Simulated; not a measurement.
In doubt: one-shot GW on d or f shells is unsure (in some of the runs), so the values of those runs are not to be relied on.

Consider Si3NiP4 (I-42m).

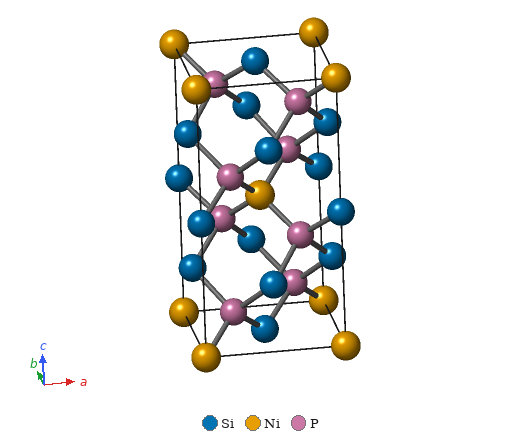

The structure (silicon blue, nickel orange, phosphorus pink). Bonds to atoms that aren't drawn are left out. Some periodic images of atoms are drawn too.

```xyz
8
Lattice="-2.5799 2.5799 5.1750 2.5799 -2.5799 5.1750 2.5799 2.5799 -5.1750" Properties=species:S:1:pos:R:3 pbc="T T T"
Si    0.0000    0.0000    5.1750
Si    2.5799    0.0000    2.5875
Si    0.0000    2.5799    2.5875
Ni    0.0000    0.0000    0.0000
P    -1.3271    1.3271    3.9475
P     1.3271    1.3271    6.4025
P     1.3271   -1.3271    3.9475
P     1.2528    1.2528    1.2275
```

The cell and positions come from the Crystallography Open Database and are kept as given unless a step says otherwise. PAW set soft_2, made with PBE.

Gaps computed with an electronic-structure code without a self-energy: LDA 0.29 eV, HSE06 0.93 eV and PBE0 1.59 eV.

**Question.** What gap should G0W0 on LDA give (4×4×4 mesh, 1091 empty bands, screening to 230 eV, default PAW files)?

About 0.49 eV: on its mesh the run moves the gap from 0.29 eV by +0.20 eV. Among the scalar-relativistic levels given, LDA is nearest (−0.20 eV). Bands and cutoff are finite, so the gap is not at the basis limit. The miss can reach some tenths of an eV and take either sign; the mesh is an error of its own. The 4×4×4 mesh is coarse for this cell (its supercell is 25 Å along the shortest edge). The RPA ε∞ on it, from the LDA start, is 18.86 and 20.52; such meshes misread the long-range screening, most where the gap is narrow. The runs have no spin polarisation. For a closed low-spin shell that is the natural state; where a d or f shell is open it is a constraint, and the gap is then not the crystal's own. With d states at the gap, one-shot GW leans hard on its start.

Measured cost of this study's runs, whether or not they are used above (Si3NiP4, 8 atoms, cutoff 420 eV), all on 1 × NVIDIA H100 80GB HBM3 (shared by up to 6 runs) with 3 threads of AMD EPYC 7R13 (Zen 3), shared host:

| run | level | k-mesh | empty bands | screening cutoff | frequencies | wall time |
| --- | --- | --- | --- | --- | --- | --- |
| SCF and bands | LDA | 6×6×6 | – | – | – | 8.3 s |
| G0W0 | LDA | 4×4×4 | 1091 | 230 eV | contour deformation | 3.1 min |
| SCF and bands | HSE06 | 4×4×4 | – | – | – | 32 s |
| SCF and bands | PBE0 | 4×4×4 | – | – | – | 32 s |

[Paths, hosts, dates, memory and timing lines, banners, echoed tables and standing remarks are left out of the program output.]

[Logs are printed without paths, hosts, clocks, repeated set-up lines and the standing remarks that a program may print on its own settings, such as how far it seeks lower states.]

[Runs of the session that timed out or met a known fault of the program may be left out.]

[Cells called generated may have been cut or substituted from an entry of the Crystallography Open Database or the Materials Project.]

[Hosts, paths, dates, database ids (printed as entryN), source tags and the programs' standing remarks are cut or masked in the printed files.]
